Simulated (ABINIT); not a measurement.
MgTe (F-43m): how ε∞ follows the gap

The empty bands of MgTe (F-43m) are shifted up rigidly by Δ, and ε∞ is computed for each shift.

Cell: a, b, c = 4.571, 4.571, 4.571 Å (primitive vectors), 2 atoms.

Method: ABINIT 10.8.3, PBE, independent particles, k-mesh 9×9×9, Lorentzian half width 0.04 eV.

Launch of the response step: `optic optic.abi`. The series took 3.6 min in all, its band step included, on 4 threads of AMD EPYC (Zen 3), on a shared host.

```tsv
Δ (eV)	ε∞
0.00	?
0.40	5.611
0.80	5.296
1.20	5.024
1.60	4.786
2.00	4.575
```

With one effective transition at E₀ and fixed dipole strength, ε∞ − 1 = A/(E₀ + Δ), so 1/(ε∞ − 1) is linear in Δ.

Working, on the rows shown:

| x = Δ (eV) | y = 1/(ε∞ − 1) |
| --- | --- |
| 0.4 | 0.216873 |
| 0.8 | 0.232775 |
| 1.2 | 0.248509 |
| 1.6 | 0.264131 |
| 2 | 0.27972 |

Means: x̄ = 1.2, ȳ = 0.2484. Σ(x − x̄)(y − ȳ) = 0.06282, Σ(x − x̄)² = 1.6. Slope = 0.06282 / 1.6 = 0.03926; intercept = ȳ − slope · x̄ = 0.20129. Turned back into ε∞, the line misses the rows shown by at most 0.0025.

Q: Predict the last column of the withheld row from the fit.

A: At x = 0 the line gives y = 0.20129, that is 5.968. The run gave 5.979, so the extrapolation is off by 0.011, 0.8 % of the range in the table.

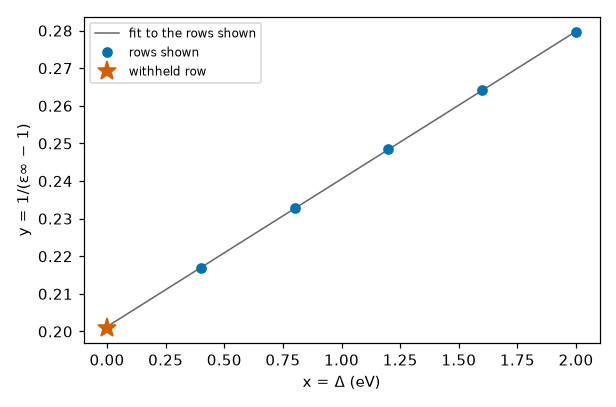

Refitted with all rows, the slope is 0.03942 and the intercept 0.20105. These give E₀ = intercept/slope = 5.1 eV, far above the least direct gap of 2.41 eV: most of the screening comes from transitions well over the edge. Over the first step ε∞ falls by 15 % per eV. Excitons are left out and so are local fields; PBE gaps are as a rule too small. The values come from a sum over the points of one k-mesh and carry its error, which grows as the direct gap shrinks. Spin-orbit coupling is left out.

[Logs are printed without paths, hosts, clocks, repeated set-up lines and the standing remarks that a program may print on its own settings, such as how far it seeks lower states.]
